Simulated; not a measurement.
## ThPtSi: geometry relaxation (part 1 of 2)

- system: ThPtSi (I4₁md, 6 atoms in the cell)
- method: DFT r2SCAN, scalar-relativistic, plane waves, PAW, no spin polarisation

The structure derives from a Materials Project entry. It belongs to a series of runs on one base structure; here: volume × 1.02.

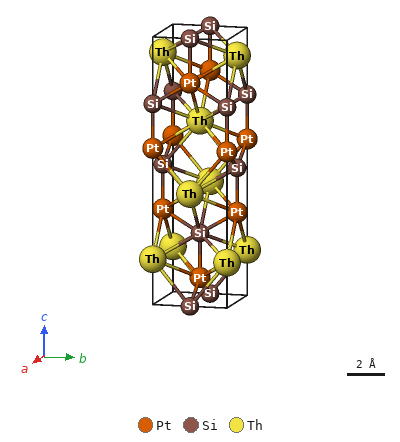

The input geometry (ball-and-stick view of the cell 2 times as large as that of the calculation, set on its symmetry axes, seen slightly off an axis).

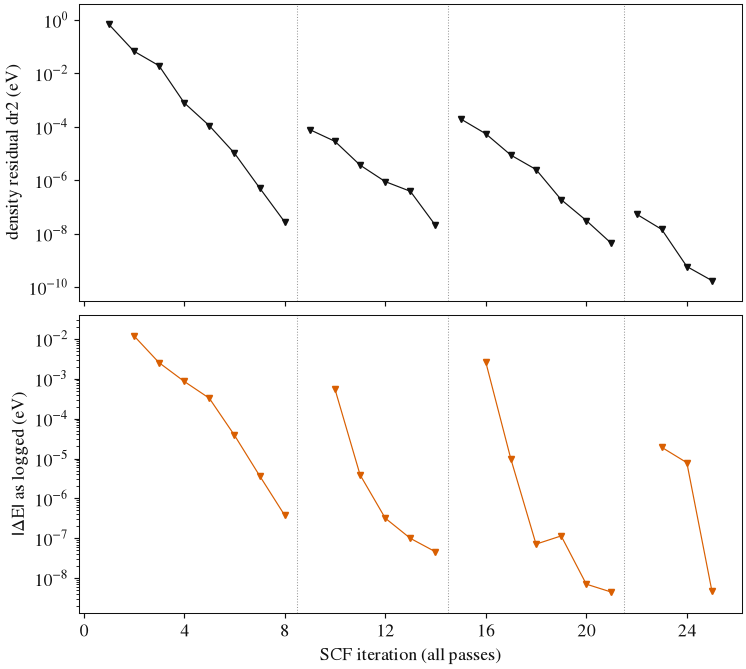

Convergence of the self-consistent field: density residual dr2 and size of the energy change against the SCF iteration. The dotted lines part the SCF passes of the relaxation: geometry steps, rejected trials and re-solves on a re-selected basis. The passes take 8, 6, 7 and 4 iterations.

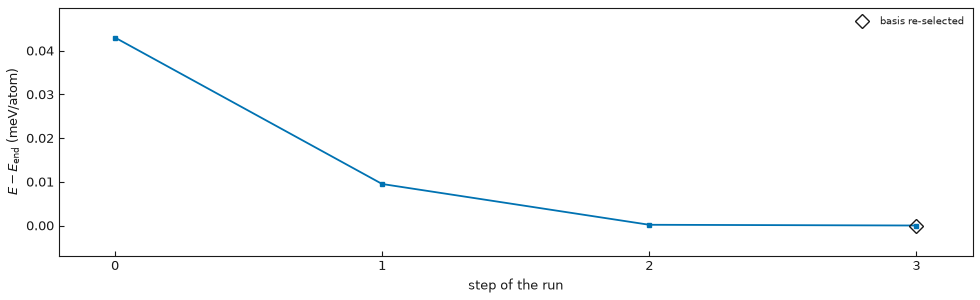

Progress of the relaxation, step by step (the first geometry is step 0 here and step 1 in the log). Over 2 geometry steps the energy falls by next to nothing (0.0 meV per atom). The largest force component goes from 0.0066 to 0.0075 eV/Å. Pressure: −2.84 GPa at the start and −2.80 GPa at the end. The largest moves relative to the cell, 0.005 Å, are those of Pt1 and Pt2. By element the largest moves are Pt 0.005 Å, Th 0.004 Å, Si 0.001 Å. Among the contacts that change: Pt1–Th6 3.215 → 3.204 Å, Pt1–Th5 3.230 → 3.236 Å. The space group stays I4_1md (No. 109). A last SCF at the same geometry on a re-selected plane-wave basis shifts the energy by next to nothing (0.0 meV per atom). (Atoms are counted from 1 in the order of the input.)

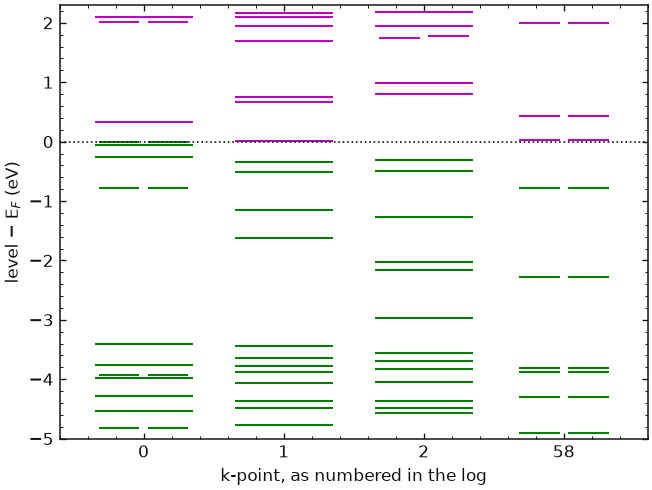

Kohn–Sham levels near the Fermi level (dotted) at the few k-points that the log prints; levels within 0.02 eV of each other stand side by side. The system is metallic on the full mesh.

These pictures come from the run below.

**The input**
```yaml
crystal:
  lattice:
    - [-2.0983020534, 2.0983020534, 7.4205375044]
    - [2.0983020534, -2.0983020534, 7.4205375044]
    - [2.0983020534, 2.0983020534, -7.4205375044]
  atoms:
    - { symbol: Pt, position: [0.5835447667, 0.5835447667, 0.0] }
    - { symbol: Pt, position: [0.3335447667, 0.8335447667, 0.5] }
    - { symbol: Si, position: [0.74998088, 0.74998088, 0.0] }
    - { symbol: Si, position: [0.49998088, 0.99998088, 0.5] }
    - { symbol: Th, position: [0.1694489434, 0.1694489434, 0.0] }
    - { symbol: Th, position: [0.9194489434, 0.4194489434, 0.5] }
basis:
  ecutwfc: 500
  ecutrho_ratio: 4
kpoints:
  mp_grid: { grid: [8, 8, 8] }
hamiltonian:
  xc: r2scan
scf:
  occupations: { method: gaussian, width: 0.05 }
output:
  forces: true
  stress: true
  eigenvalues: true
relax:
  f_tol: 0.01
  max_steps: 40
  cell: { stress_tol: 0.1, fix: [volume] }
```

Command:
```bash
dft run input.yaml --threads 8 --pin off --max-ram 12288MiB --backend cpu --events-out ev --progress --plain --runs-dir out
```

**Log**
```
basis.fft_grid_basis auto: the FFT boxes are laid along the combinations [[1, 0, 1], [0, 1, 1], [0, 0, 1]] of the cell's own vectors, 4.197, 4.197 and 7.992 Å long. The dense box has 32×32×60 points. Along the cell's own vectors, as sized, it would have 60×60×60, 3.52 times as many. Of the 8 symmetry operations that the crystal satisfies within crystal.symmetry.tolerance (time reversal apart; of a slab, those that keep its plane) the dense box along the cell's own vectors carries 8, and the one as laid loses 6 of those. basis.fft_grid_basis: typed keeps the cell's own vectors: state it where this run's energies or levels are differenced outside the engine with another run's, or held beside a run that keeps those vectors.
Engine: dft, aarch64-unknown-linux-gnu
Pseudopotentials: kind: paw
Pseudopotential: Pt, paw, valence charge 18, recommended cutoff 500 eV (meta_gga), Pt.paw
Pseudopotential: Si, paw, valence charge 4, recommended cutoff 500 eV (meta_gga), Si.paw
Pseudopotential: Th, paw, valence charge 12, recommended cutoff 500 eV (meta_gga), Th.paw
Functional definition: r2SCAN
  parameter k0 = 0.174
  parameter k1 = 0.065
  parameter a1 = 4.9479
  exchange = r2scan_x(k0 = k0, k1 = k1, a1 = a1)
  correlation = r2scan_c
Crystal: 6 atoms, lattice volume = 130.687 Å³
Basis set: ecut = 500 eV, 3323 PW (Γ), FFT grids on a1+a3, a2+a3, a3, exchange–correlation on 128×128×240 points (64 copies of the dense FFT grid, shifted against one another)
Bands: 41, of which v1, the nominal top of the filled ones, is band 34 counted from 1 (33 counted from 0)
Symmetry: 8 space group operations
Space group: I41md (ITA 109), of the structure as read, at distance tolerance 5.1e-5 Å
k-points: 59 of 512 (time reversal used)
Non-local potential: Pt, projectors of the file, l = 0: 3, l = 1: 2, l = 2: 2, l = 3: 1
Non-local potential: Si, projectors of the file, l = 0: 2, l = 1: 2, l = 2: 2
Non-local potential: Th, projectors of the file, l = 0: 3, l = 1: 2, l = 2: 2, l = 3: 3
PAW form: soft (Blöchl's): semilocal exchange-correlation on the pseudo side does not see the compensation charge
PAW frozen core: Pt, regenerated for the run's functional (the file was generated under x = pbe(κ = 0.804, μ = 0.2195149727645171), c = pbe(β = 0.06672455060314922))
PAW frozen core: Si, regenerated for the run's functional (the file was generated under x = pbe(κ = 0.804, μ = 0.2195149727645171), c = pbe(β = 0.06672455060314922))
PAW frozen core: Th, regenerated for the run's functional (the file was generated under x = pbe(κ = 0.804, μ = 0.2195149727645171), c = pbe(β = 0.06672455060314922))
PAW one-centre angular grid: Pt, 590 points (default); XC on 160 Gauss nodes
PAW one-centre angular grid: Si, 302 points (default); XC on 160 Gauss nodes
PAW one-centre angular grid: Th, 974 points (default); XC on 160 Gauss nodes
Initial density: superposition of atomic densities (neutral atoms: chi_scale 0, normalization atom), corrected by the library's trained network
Initial wavefunctions: pseudopotential atomic-orbital guess
Functional: x = r2scan, c = r2scan; τ floored in thin density (d = 2e-4 eV/Å³)
SCF iter   1: F=—  HF=-52848.352945 eV  |F-HF|=—  |Δ(HF+E_count)|=         —  Δρ=1.56e-2  dr2=6.89e-1  dr2_τ=1.08e-1  ethr=1.77e-3  ⟨swp⟩=6.6  Hψ=9800  notcnv=0  defer=11
preconditioner: auto → Kerker (q_TF=auto, 2.447 Å⁻¹)  [metal: Δε(μ)=0.005 eV  Ē_g=9.413 eV  σ=0.050 eV  W_gap=0.06  n_scr=32 (ndim 8)  ℏωp=22.5 eV  f_vac=0.000  D(μ)=7.87/eV (n_scr^D=62)]
SCF iter   2: F=—  HF=-52848.364869 eV  |F-HF|=—  |Δ(HF+E_count)|=   1.19e-2  Δρ=5.55e-3  dr2=6.76e-2  dr2_τ=2.13e-2  ethr=1.01e-3  ⟨swp⟩=3.0  Hψ=4202  notcnv=0  defer=120
SCF iter   3: F=—  HF=-52848.367386 eV  |F-HF|=—  |Δ(HF+E_count)|=   2.52e-3  Δρ=3.08e-3  dr2=1.93e-2  dr2_τ=3.58e-4  ethr=9.94e-5  ⟨swp⟩=3.0  Hψ=2961  notcnv=0  defer=120
SCF iter   4: F=—  HF=-52848.368242 eV  |F-HF|=—  |Δ(HF+E_count)|=   8.56e-4  Δρ=6.78e-4  dr2=7.92e-4  dr2_τ=2.94e-5  ethr=2.84e-5  ⟨swp⟩=3.2  Hψ=3892  notcnv=0  defer=120
SCF iter   5: F=—  HF=-52848.368566 eV  |F-HF|=—  |Δ(HF+E_count)|=   3.24e-4  Δρ=2.06e-4  dr2=1.10e-4  dr2_τ=4.35e-6  ethr=1.16e-6  ⟨swp⟩=2.0  Hψ=3556  notcnv=0  defer=120
SCF iter   6: F=—  HF=-52848.368604 eV  |F-HF|=—  |Δ(HF+E_count)|=   3.84e-5  Δρ=6.77e-5  dr2=1.03e-5  dr2_τ=4.23e-7  ethr=1.62e-7  ⟨swp⟩=2.0  Hψ=3526  notcnv=0  defer=120
SCF iter   7: F=—  HF=-52848.368608 eV  |F-HF|=—  |Δ(HF+E_count)|=   3.72e-6  Δρ=1.59e-5  dr2=5.18e-7  dr2_τ=1.43e-8  ethr=1.52e-8  ⟨swp⟩=2.0  Hψ=3775  notcnv=0  defer=120
SCF iter   8: F=-52848.368608 eV  HF=-52848.368608 eV  |F-HF|=4.22e-10  |Δ(HF+E_count)|=   3.78e-7  Δρ=4.20e-6  dr2=2.73e-8  dr2_τ=1.89e-9  ethr=1.47e-10  ⟨swp⟩=15.7  Hψ=12780  notcnv=0
SCF 1 converged in 8 iterations: F = -52848.368608 eV  dr2 = 2.73e-8
  greatest PAW one-centre occupation: 1.000 electrons in one spin orbital (limit 2), on the Pt atom at site 1 (counted from 0), in its partial waves of l = 0
relax step   1: F+E_penalty+E_count = -52848.36860810 eV  Δ(F+E_penalty+E_count) = +0.000e0 eV  max|allowed force component| = 6.600e-3 eV/Å  Δτ_max = 0.0000 Å  P = -2.844 GPa  Ω = 130.687 Å³  fix = [volume]  reactions: volume -2.844 GPa  (8 SCF iters, dr2 threshold 1.00e-7 eV, accepted)
Initial density: handed on by an earlier stage of this run
Initial wavefunctions: those handed on with the density
iter 1 solved again at ethr=1.54e-7 eV; its pass at ethr=3.10e-3 eV (dr2=1.05e-4 eV) is discarded
SCF iter   1: F=—  HF=-52848.368265 eV  |F-HF|=—  |Δ(HF+E_count)|=         —  Δρ=2.30e-4  dr2=7.80e-5  dr2_τ=1.01e-3  ethr=1.54e-7  ⟨swp⟩=3.0  Hψ=14694  notcnv=0
preconditioner: auto → Kerker (q_TF=auto, 2.447 Å⁻¹)  [metal: Δε(μ)=0.004 eV  Ē_g=9.201 eV  σ=0.050 eV  W_gap=0.05  n_scr=32 (ndim 8)  ℏωp=22.5 eV  f_vac=0.000  D(μ)=7.72/eV (n_scr^D=62)]
SCF iter   2: F=—  HF=-52848.368813 eV  |F-HF|=—  |Δ(HF+E_count)|=   5.48e-4  Δρ=1.53e-4  dr2=2.84e-5  dr2_τ=1.05e-6  ethr=1.15e-7  ⟨swp⟩=2.0  Hψ=4320  notcnv=0
SCF iter   3: F=—  HF=-52848.368809 eV  |F-HF|=—  |Δ(HF+E_count)|=   3.89e-6  Δρ=4.27e-5  dr2=3.67e-6  dr2_τ=4.39e-7  ethr=4.18e-8  ⟨swp⟩=2.0  Hψ=3485  notcnv=0
SCF iter   4: F=—  HF=-52848.368809 eV  |F-HF|=—  |Δ(HF+E_count)|=   3.21e-7  Δρ=2.54e-5  dr2=8.86e-7  dr2_τ=4.18e-8  ethr=5.40e-9  ⟨swp⟩=2.1  Hψ=3463  notcnv=0
SCF iter   5: F=—  HF=-52848.368809 eV  |F-HF|=—  |Δ(HF+E_count)|=   1.00e-7  Δρ=1.57e-5  dr2=3.84e-7  dr2_τ=1.77e-8  ethr=1.30e-9  ⟨swp⟩=2.0  Hψ=3490  notcnv=0
SCF iter   6: F=-52848.368809 eV  HF=-52848.368809 eV  |F-HF|=3.01e-9  |Δ(HF+E_count)|=   4.60e-8  Δρ=3.49e-6  dr2=2.03e-8  dr2_τ=6.33e-10  ethr=7.83e-11  ⟨swp⟩=5.4  Hψ=11428  notcnv=0
SCF 2 converged in 6 iterations: F = -52848.368809 eV  dr2 = 2.03e-8
relax step   2: F+E_penalty+E_count = -52848.36880926 eV  Δ(F+E_penalty+E_count) = -2.012e-4 eV  max|allowed force component| = 1.282e-2 eV/Å  Δτ_max = 0.0013 Å  P = -2.821 GPa  Ω = 130.687 Å³  energy of the carried Pulay correction = -2.425e-6 eV  fix = [volume]  reactions: volume -2.821 GPa  (6 SCF iters, dr2 threshold 5.32e-8 eV, accepted)
iter 1 solved again at ethr=2.94e-7 eV; its pass at ethr=3.10e-3 eV (dr2=2.00e-4 eV) is discarded
```

The r2SCAN fixed-volume relaxation behind this (6 atoms in its input) took 36 s of wall time on 8 threads of Arm Neoverse V2, with a peak memory of 1 GiB. The host was shared with other jobs. The program was a development build.
